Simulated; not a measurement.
## Run report: AlGaN2, single-point calculation

AlGaN2 (P3m1, 8 atoms in the cell), computed with DFT LDA, scalar-relativistic, plane waves, PAW, no spin polarisation.

The structure derives from a Materials Project entry. It belongs to a series of runs on one base structure; here: the crystal opened by -0.15 A across the cut. Figures and captions count atoms from 1; the log counts them from 0 in places.

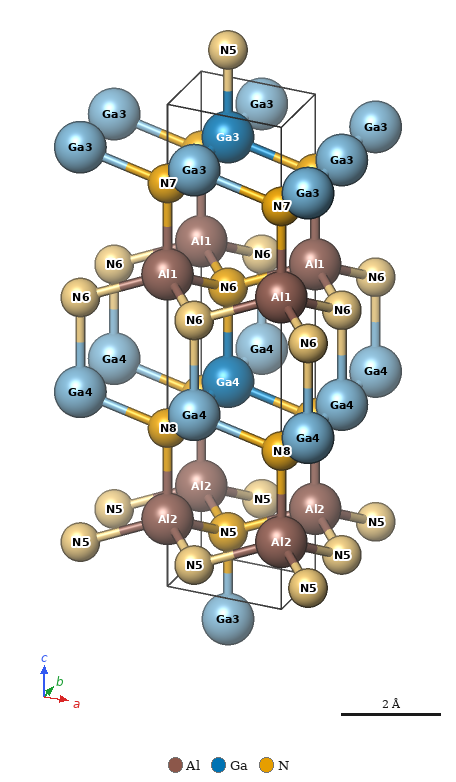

The structure as given in the input (ball-and-stick view of the cell of the calculation, set on other vectors, seen slightly off an axis; neighbours outside the cell are drawn fainter; atoms are numbered from 1 in the order of the input). An atom can appear more than once, as a periodic image. Near neighbours in the periodic cell (some may lie outside the picture): Al has 4 N at 1.89 to 1.90 Å; Ga has 4 N at 1.81 to 1.96 Å; N has 3 Al at 1.90 Å and 1 Ga at 1.81 to 1.96 Å; N has 1 Al at 1.89 Å and 3 Ga at 1.93 Å.

**Input file**
```yaml
crystal:
  lattice:
    - [-3.1452826441, 0.0, 0.0]
    - [-1.5726413221, -2.7238946718, 0.0]
    - [0.0, 0.0, 10.04378746]
  atoms:
    - { symbol: Al, position: [0.0, 0.0, 0.3525698963] }
    - { symbol: Al, position: [0.0, 0.0, 0.8600371989] }
    - { symbol: Ga, position: [0.6666666667, 0.6666666667, 0.0977758616] }
    - { symbol: Ga, position: [0.6666666667, 0.6666666667, 0.6052431642] }
    - { symbol: "N", position: [0.6666666667, 0.6666666667, 0.9171475031] }
    - { symbol: "N", position: [0.6666666667, 0.6666666667, 0.4096802006] }
    - { symbol: "N", position: [0.0, 0.0, 0.1642460501] }
    - { symbol: "N", position: [0.0, 0.0, 0.6717133527] }
basis:
  ecutwfc: 420
kpoints:
  mp_grid: { grid: [8, 8, 3] }
hamiltonian:
  xc: lda
scf:
  occupations: { method: gaussian, width: 0.05 }
output:
  forces: true
  stress: true
  eigenvalues: true
  write_density: true
  write_potential: true
  elf: true
  volumetric_format: npy
```

Machine: 2 threads of Oxide Virtual Turin-like (Zen 5), 32 GiB of memory available, shared host.

Run as:
```bash
dft run input.yaml --threads 2 --pin off --max-ram 5120MiB --backend cpu --events-out ev --progress --plain --runs-dir out
```

**Output**
```
Engine: dft, x86_64-unknown-linux-gnu
Pseudopotentials: kind: paw
Pseudopotential: Al, paw, valence charge 3, recommended cutoff 420 eV (normal), Al.paw
Pseudopotential: Ga, paw, valence charge 13, recommended cutoff 420 eV (normal), Ga.paw
Pseudopotential: N, paw, valence charge 5, recommended cutoff 420 eV (normal), N.paw
Functional definition: SPW92
  exchange = slater_x
  correlation = pw_c
Crystal: 8 atoms, lattice volume = 86.049 Å³
Basis set: ecut = 420 eV, 1665 PW (Γ)
Bands: 34, of which v1, the nominal top of the filled ones, is band 26 counted from 1 (25 counted from 0)
Symmetry: 6 space group operations
Space group: P3m1 (ITA 156), of the structure as read, at distance tolerance 4.4e-5 Å
k-points: 25 of 192 (time reversal used)
Non-local potential: Al, projectors of the file, l = 0: 2, l = 1: 2, l = 2: 1
Non-local potential: Ga, projectors of the file, l = 0: 2, l = 1: 2, l = 2: 3, l = 3: 1
Non-local potential: N, projectors of the file, l = 0: 2, l = 1: 2, l = 2: 1
PAW form: soft (Blöchl's): semilocal exchange-correlation on the pseudo side does not see the compensation charge
PAW frozen core: Al, regenerated for the run's functional, and the local potential with it (the file was generated under x = pbe(κ = 0.804, μ = 0.2195149727645171), c = pbe(β = 0.06672455060314922))
PAW frozen core: Ga, regenerated for the run's functional, and the local potential with it (the file was generated under x = pbe(κ = 0.804, μ = 0.2195149727645171), c = pbe(β = 0.06672455060314922))
PAW frozen core: N, regenerated for the run's functional, and the local potential with it (the file was generated under x = pbe(κ = 0.804, μ = 0.2195149727645171), c = pbe(β = 0.06672455060314922))
PAW one-centre angular grid: Al, 110 points (default); XC on 64 Gauss nodes
PAW one-centre angular grid: Ga, 590 points (default); XC on 64 Gauss nodes
PAW one-centre angular grid: N, 110 points (default); XC on 64 Gauss nodes
Initial density: superposition of atomic densities (neutral atoms: chi_scale 0, normalization atom), corrected by the library's trained network
Initial wavefunctions: pseudopotential atomic-orbital guess
Functional: x = slater, c = lda
SCF iter   1: F=—  HF=-9943.719660 eV  |F-HF|=—  |Δ(HF+E_count)|=         —  Δρ=1.17e-2  dr2=1.23e-1  ethr=1.77e-3  ⟨swp⟩=6.4  Hψ=3759  notcnv=0  defer=2
preconditioner: auto → Resta (q_TF=auto, 2.509 Å⁻¹)  ε∞=4.4  [insulator: Δε(μ)=2.854 eV  Ē_g=15.616 eV  σ=0.050 eV  W_gap=1.00  n_scr=26 (ndim 8)  ℏωp=28.9 eV  f_vac=0.000  D(μ)=0.00/eV (n_scr^D=0)  ε∞_Penn≈4.4]
SCF iter   2: F=—  HF=-9943.688662 eV  |F-HF|=—  |Δ(HF+E_count)|=   3.10e-2  Δρ=4.71e-3  dr2=2.20e-2  ethr=2.37e-4  ⟨swp⟩=2.1  Hψ=1210  notcnv=0  defer=84
SCF iter   3: F=—  HF=-9943.682331 eV  |F-HF|=—  |Δ(HF+E_count)|=   6.33e-3  Δρ=1.27e-3  dr2=1.14e-3  ethr=4.23e-5  ⟨swp⟩=2.0  Hψ=1144  notcnv=0  defer=84
SCF iter   4: F=—  HF=-9943.681923 eV  |F-HF|=—  |Δ(HF+E_count)|=   4.08e-4  Δρ=4.20e-4  dr2=2.84e-4  ethr=2.20e-6  ⟨swp⟩=2.2  Hψ=1275  notcnv=0  defer=84
SCF iter   5: F=—  HF=-9943.681759 eV  |F-HF|=—  |Δ(HF+E_count)|=   1.64e-4  Δρ=1.46e-4  dr2=3.27e-5  ethr=5.45e-7  ⟨swp⟩=2.0  Hψ=1401  notcnv=0  defer=84
SCF iter   6: F=—  HF=-9943.681748 eV  |F-HF|=—  |Δ(HF+E_count)|=   1.11e-5  Δρ=4.94e-5  dr2=2.69e-6  ethr=6.30e-8  ⟨swp⟩=3.0  Hψ=1424  notcnv=0  defer=84
SCF iter   7: F=-9943.681747 eV  HF=-9943.681747 eV  |F-HF|=6.42e-8  |Δ(HF+E_count)|=   9.53e-7  Δρ=9.99e-6  dr2=8.30e-8  ethr=1.92e-10  ⟨swp⟩=11.1  Hψ=6401  notcnv=0
SCF 1 converged in 7 iterations: F = -9943.681747 eV  dr2 = 8.30e-8
  greatest PAW one-centre occupation: 0.996 electrons in one spin orbital (limit 2), on the Ga atom at site 2 (counted from 0), in its partial waves of l = 2
```

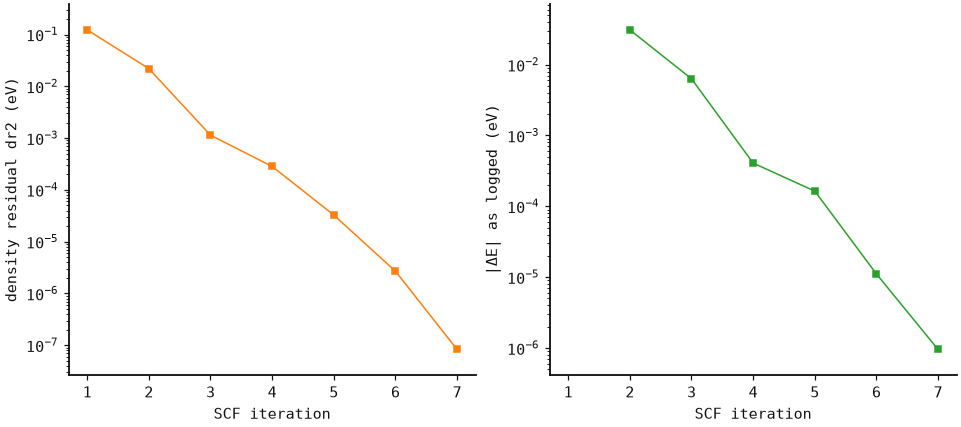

Convergence of the self-consistent field: density residual dr2 and size of the energy change against the SCF iteration. The residual falls at every step.

```
SCF converged after 7 iterations
Free energy (F): -9943.681747 eV
Harris-Foulkes:  -9943.681747 eV  (|F-HF|=6.42e-8)
Internal energy: -9943.681747 eV  (E = F + TS)
E sigma→0 (E₀):  -9943.681747 eV
Fermi energy:    9.996731 eV
--- Per-component energies (eV) ---
  E_band       = -3.477947
  E_kinetic    = 813.734682
  E_local      = -5121.673345  (includes V_loc(G=0)·N_el)
  E_nonlocal   = 1070.418555
  E_hartree    = 2324.751222
  E_xc         = -457.649754
  E_vxc        = -484.613641  (∫ρ·V_xc dr)
  E_paw        = -5193.957814  (= ΣΔE_a)
  E_vpaw       = -930.839434  (= ΣTr[D̂ρ^β])
  E_aug_tail   = 0.000179  (compensation charges beyond the density's cutoff)
  E_ewald      = -3383.194040
  E_core_change = 3.888569  (= ΣΔE_core)
  E_smearing   = -0.000000  (= −TS)
  E_closure    = -0.000000  (closes the sum)
  Σ components = -9943.681747   (vs F -9943.681747, Δ=0.00e0)
--- Forces (eV/Å), atoms counted from 1 ---
  atom   1  Al    -0.00000000     0.00000000    -0.13406009
  atom   2  Al    -0.00000000     0.00000000    -0.43311218
  atom   3  Ga     0.00000000    -0.00000000     2.42144918
  atom   4  Ga     0.00000000    -0.00000000    -0.13651324
  atom   5  N     -0.00000000     0.00000000    -2.10394326
  atom   6  N      0.00000000    -0.00000000     0.29082879
  atom   7  N     -0.00000000    -0.00000000     0.11019650
  atom   8  N     -0.00000000    -0.00000000    -0.01477626
  max |Σ_I F_I| component: 6.94e-5 eV/Å
--- Stress (GPa, compression-positive) ---
       -4.422084      -0.000000      -0.000000
       -0.000000      -4.422084      -0.000000
       -0.000000      -0.000000       4.352515
  P = ⅓ Tr σ = -1.4972 GPa (-14.972 kbar)
--- Band table (eV; the first three rows and the last of 25) ---
  k-point 0: bands = ["-7.3317", "-6.5722", "-6.4483", "-5.8853", "-4.9079", "-4.9079", "-4.7226", "-4.7226", "-4.6363", "-4.6363", "-4.4712", "-4.4712", "-4.4399", "-3.5486", "1.6671", "4.2020", "5.4010", "6.9828", "6.9828", "7.5023", "7.5023", "8.2162", "8.2162", "8.3574", "8.5411", "8.5411", "11.4517", "13.3729", "13.7705", "14.0703", "17.4389", "17.8523", "18.4173", "18.6349"]
  k-point 1: bands = ["-7.2771", "-6.7997", "-6.2757", "-5.8905", "-4.9079", "-4.9079", "-4.7226", "-4.7226", "-4.6363", "-4.6363", "-4.4712", "-4.4712", "-4.2588", "-3.7696", "2.1169", "3.2441", "6.4203", "6.9912", "6.9912", "7.4797", "7.4797", "7.7184", "8.2514", "8.2514", "8.5205", "8.5205", "11.9654", "12.8963", "13.8075", "14.0883", "17.5221", "18.1321", "18.5465", "18.5924"]
  k-point 2: bands = ["-7.1617", "-6.4638", "-6.3327", "-5.8188", "-4.8786", "-4.8683", "-4.6936", "-4.6886", "-4.6653", "-4.6373", "-4.5077", "-4.4718", "-4.3140", "-3.4417", "1.8987", "4.1810", "5.2375", "6.2244", "6.7819", "6.8963", "7.3246", "7.3564", "7.5836", "7.9831", "8.2507", "8.3858", "12.3693", "13.9556", "14.4740", "14.6342", "16.5500", "17.2352", "17.6366", "17.9755"]
  k-point 24: bands = ["-6.1426", "-5.9322", "-5.8683", "-5.2875", "-4.8039", "-4.7261", "-4.6480", "-4.6423", "-4.5687", "-4.4672", "-3.7490", "-3.6772", "-2.8888", "-2.6995", "2.2852", "2.6534", "3.1685", "3.5318", "3.9484", "4.2139", "5.2439", "5.6260", "5.8725", "6.3640", "6.6671", "7.0765", "13.7135", "14.3274", "15.6369", "15.8518", "16.1286", "16.4962", "16.7057", "17.0110"]
```

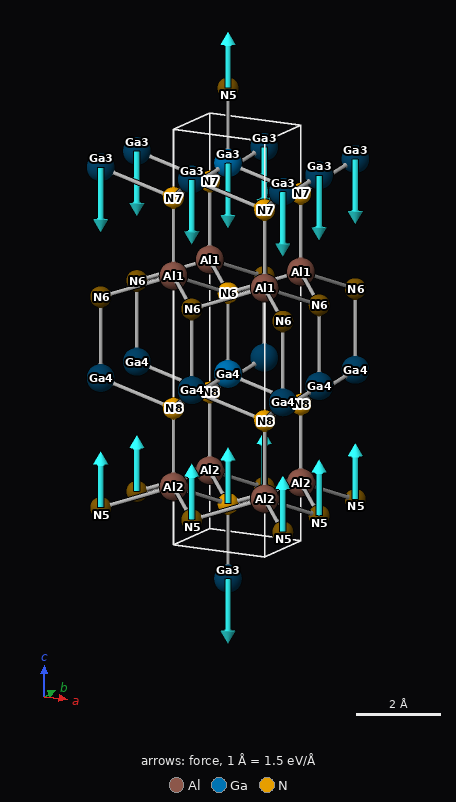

Forces on the atoms as teal arrows (ball-and-stick view of the cell of the calculation, set on other vectors, seen slightly off an axis; neighbours outside the cell are drawn fainter; atoms are numbered from 1 in the order of the input); the smallest are left out. The largest act on Ga3 (2.42 eV/Å); N5 (2.10 eV/Å). The geometry is not a stationary point of this energy.

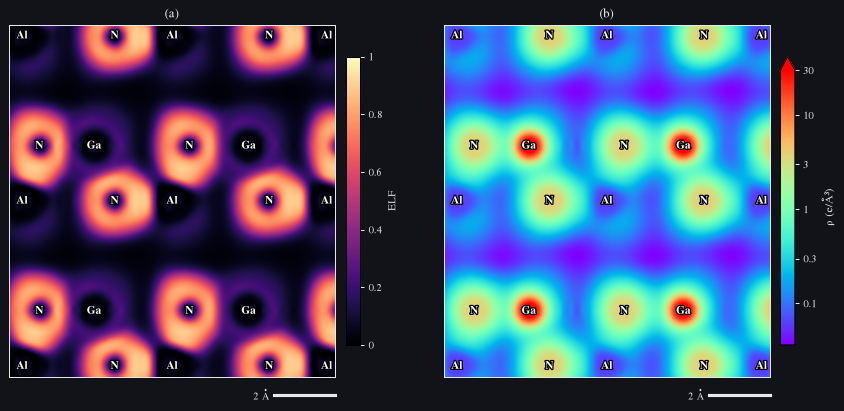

(a) electron localisation function; (b) valence pseudo-density on the (110) plane of the conventional cell. Atoms in the plane: Al, Ga and N. Ga–N (1.81 Å): ρ at the midpoint is about 0.96 e/Å³; the ELF is about 0.55 at the midpoint. Al–N (1.89 Å): the density is about 0.7 e/Å³ at the midpoint; the ELF peaks at about 0.90 between the atoms, which marks a shared but strongly polarised pair. Ga–N (1.93 Å): ρ at the midpoint is about 0.76 e/Å³; the ELF is about 0.45 at the midpoint. Away from the nuclei the density in this plane falls to 0.04 e/Å³ at its lowest. The fields are those of the smooth PAW valence density.

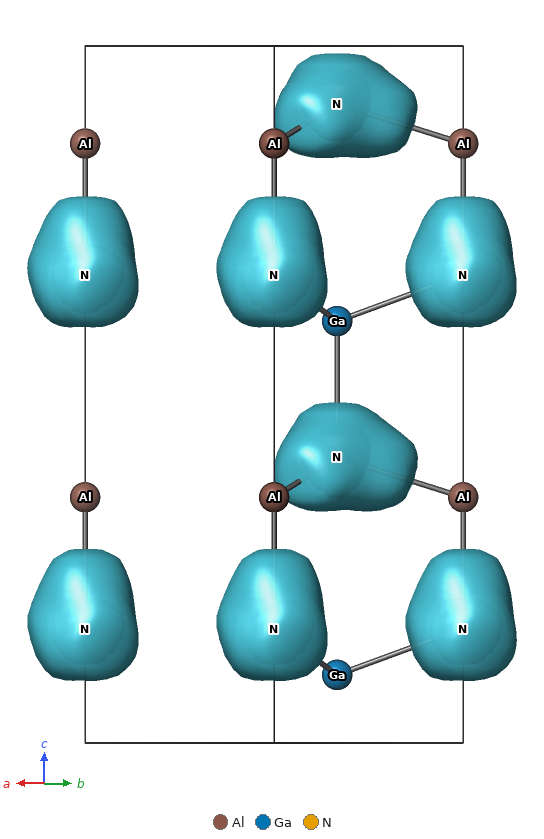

Isosurface of the electron localisation function at 0.75 (cyan), seen along [110]. Core shells and regions of very low density are left out. Sticks mark near contacts. The outline is the cell set on symmetry axes. Values along the shortest contacts: Ga–N (1.81 Å): the ELF is about 0.55 at the midpoint. Al–N (1.89 Å): the ELF peaks at about 0.90 between the atoms (a shared but strongly polarised pair).

**Results in brief**

```csv
quantity,value
outcome,converged
space group (tolerance 0.01 Å),P3m1 (156)
electrons treated,52
free energy,−9943.6817 eV
Fermi energy,9.997 eV
gap on the k-point mesh,2.91 eV
pressure,−1.50 GPa
largest force (length of the vector),2.421 eV/Å
wall time,3.2 s (CPU time 5.9 s)
peak memory,0.39 GiB
```
